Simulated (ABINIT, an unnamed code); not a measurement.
Two runs on LiNbO3 (R3c).

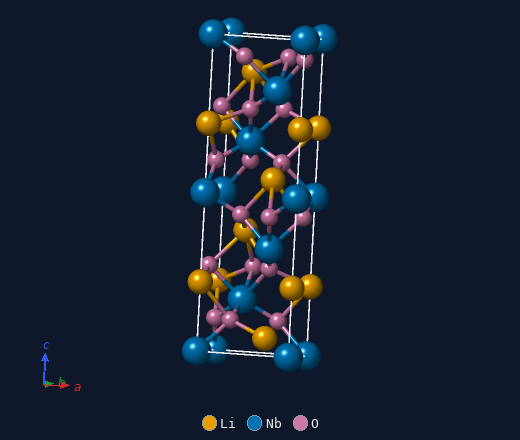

The structure (lithium orange, niobium blue, oxygen pink). Bonds to atoms that aren't drawn are left out. Some periodic images of atoms are drawn too.

The structure is trigonal, space group R3c (No. 161). The conventional cell has a = 5.152 Å, b = 5.152 Å, c = 13.869 Å, α = 90.00°, β = 90.00°, γ = 120.00°. Nearest to Li lie 6 O at 2.07 to 2.24 Å. Nearest to Nb lie 6 O at 1.88 to 2.13 Å. O has 2 Nb at 1.88 to 2.13 Å and 2 Li at 2.07 to 2.24 Å nearest. Farther neighbours and most contacts between anions are not listed.

```
Li Nb O
1.0
     2.57580    1.48714    4.62300
    -2.57580    1.48714    4.62300
     0.00000   -2.97428    4.62300
Li Nb O
2 2 6
Direct
  0.28150 0.28150 0.28150
  0.78150 0.78150 0.78150
  0.00006 0.00006 0.00005
  0.50006 0.50006 0.50005
  0.11231 0.35836 0.71959
  0.71959 0.11231 0.35836
  0.35836 0.71959 0.11231
  0.21959 0.85836 0.61231
  0.85836 0.61231 0.21959
  0.61231 0.21959 0.85836
```

The cell and positions come from the Crystallography Open Database and are kept as given unless a step says otherwise.

The first (ABINIT, G0W0 on PBE, norm-conserving files, 4×4×4 mesh, 233 bands, screening to 141.5 eV, Godby-Needs plasmon pole) moved the gap on the mesh from 3.62 eV to 5.08 eV.

Question: What gap does the second give (unnamed code, G0W0 on PBE, PAW, 4×4×4 mesh, 233 bands, screening to 141.5 eV, contour deformation)?

5.16 eV, that is +0.08 eV from the first. These two treatments agree here; that need not hold for other pole counts or grids.

In the G0W0 run levels were corrected at 2 k points alone, so a gap called «on the mesh» is the least over those, and an edge elsewhere would be missed.

The many-body steps are scalar-relativistic: spin-orbit coupling is not in them.

Measured cost of this study's runs, whether or not they are used above (PBE, LiNbO3, 10 atoms), on shared hosts:

| program | run | k-mesh | cutoff | bands | empty bands | screening cutoff | frequencies | hardware | wall time |
| --- | --- | --- | --- | --- | --- | --- | --- | --- | --- |
| unnamed code | G0W0 | 4×4×4 | 420 eV | – | 199 | 141.5 eV | contour deformation | 16 threads of Arm Neoverse V2 | 55 s |

Each time is that of one step. Some steps read the files of earlier runs, which need not all be listed here.

[Paths, hosts, dates, memory and timing lines, banners, echoed tables and standing remarks are left out of the program output.]

[Logs are printed without paths, hosts, clocks, repeated set-up lines and the standing remarks that a program may print on its own settings, such as how far it seeks lower states.]

[Runs of the session that timed out or met a known fault of the program may be left out.]

[Hosts, paths, dates, database ids (printed as entryN), source tags and the programs' standing remarks are cut or masked in the printed files.]

[G0W0 gaps are taken among the corrected bands and points alone; a level outside them can change the order at an edge.]

[Where the unnamed code stands beside ABINIT at settings called matched, ABINIT's density can come from a denser mesh and the files from another edition; pairs whose starting gaps differed by over 0.03 eV were left out, so agreement reads better than it is.]
